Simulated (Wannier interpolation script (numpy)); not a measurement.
# GaFe₃: a map of the Berry curvature

GaFe₃, cubic, space group Fm3̄m (No. 225), a = 5.783 Å. The curvature comes from a PBE run with spin–orbit coupling in Quantum ESPRESSO, interpolated by Wannier functions on 4 × 4 × 4 k-points. The map shows the z component of the Berry curvature of the filled states on the plane through Γ at right angles to [0 1 1], over one repeat of the reciprocal lattice. x, y and z run along the cube edges. The majority spins point along +z; turning them round would reverse the colours.

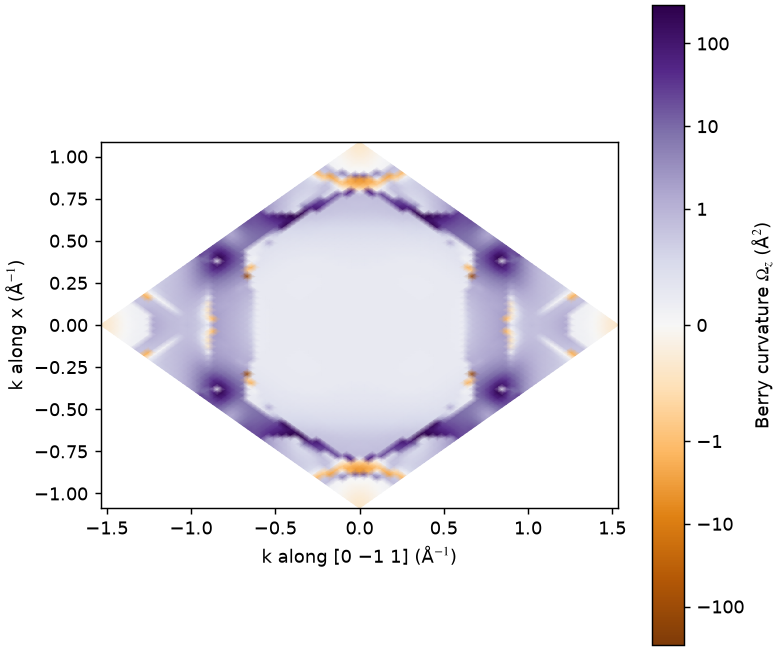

The curvature is very uneven: 1.8 % of the points hold half of its total size. Sampled on 61 × 61 points, the values run from −108 to 289 Å², and the colour scale is logarithmic away from zero. The points lie 0.031 Å⁻¹ apart; finer structure doesn't show, so thin lines can break up into dashes, and the extremes depend on the spacing. Large values arise where a filled and an empty band nearly touch. Sums over the zone, such as the Hall conductivity, therefore need dense meshes.

Unless a measurement is named, the values are calculated.

Wall times in the study that this comes from, which may hold more runs than are used here (PBE, spin-orbit, GaFe3, 4 atoms, cutoff 1047.6 eV), on shared hosts:

| program | run | k-mesh | hardware | wall time |
| --- | --- | --- | --- | --- |
| Quantum ESPRESSO's pw.x | SCF | 6×6×6 | 4 MPI ranks of Intel Xeon Platinum 8375C at 2.90GHz (Ice Lake) | 2.2 min |
| Quantum ESPRESSO's pw.x | states at fixed density | 4×4×4 | 4 MPI ranks of Intel Xeon Platinum 8375C at 2.90GHz (Ice Lake) | 3.9 min |
| Wannier interpolation script | sums over meshes up to 64×64×64 | 4×4×4 | 4 threads of Intel Xeon Platinum 8375C at 2.90GHz (Ice Lake) | 2.4 min |

Each time is that of one step. Some steps read the files of earlier runs, which need not all be listed here.
